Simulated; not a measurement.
# Optical absorption of Bi₂SO₂ by r²SCAN, PBEsol and LDA

Bi₂SO₂ (space group Pnnm, No. 58); a = 3.822 Å, b = 11.907 Å and c = 3.819 Å. The same cell was run with r²SCAN, PBEsol and LDA on 8 × 4 × 8 k-points with the bands interpolated in between, from independent transitions between the bands. The plot shows ε₂ for a field along the crystal's 11.91 Å period.

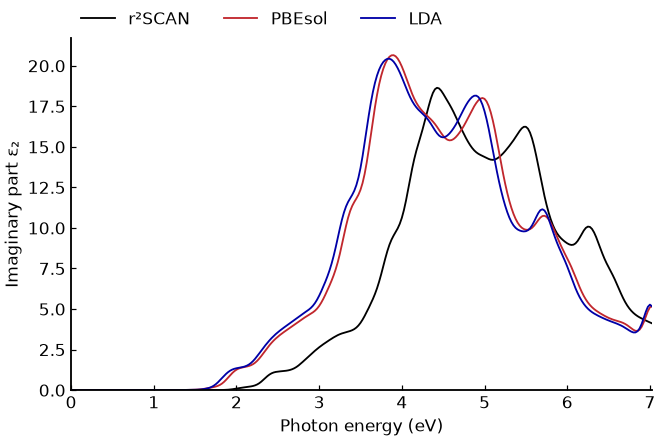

```
functional  smallest vertical gap (eV)  ε∞, field along the crystal's 11.91 Å period  one peak of ε₂ (eV)
    r²SCAN                        1.53                                          8.63                  4.4
    PBEsol                        1.11                                         10.30                  3.9
       LDA                        1.07                                         10.47                  3.8
```

r²SCAN opens the widest vertical gap, 1.53 eV, 0.46 eV more than LDA, and has the lowest ε∞. Moved up by 0.60 eV, the curve of LDA stays within 12 % of the tallest peak from that of r²SCAN. The attraction between electron and hole is left out; it would move strength to lower energies. Local fields are left out. With r²SCAN the smallest gap of all, 1.19 eV, is indirect; the weak absorption that sets in there needs phonons and is missing here. These functionals as a rule give too small a gap, while the missing spin–orbit coupling, sizeable for Bi, as a rule widens it.

The structure is taken as given: this run doesn't tell whether it is the form that the compound takes at room conditions.

Values given without a source come from calculations.

Measured cost of the runs behind these results (SCF, optical response and bands, Bi2SO2, 10 atoms, k-mesh 6×2×6, dense mesh 8×4×8), all on 4 threads of Intel Xeon 6975P-C (Granite Rapids), shared host:

| level | cutoff | wall time |
| --- | --- | --- |
| PBEsol | 420 eV | 79 s |
| LDA | 420 eV | 79 s |
| r2SCAN | 500 eV | 2.1 min |
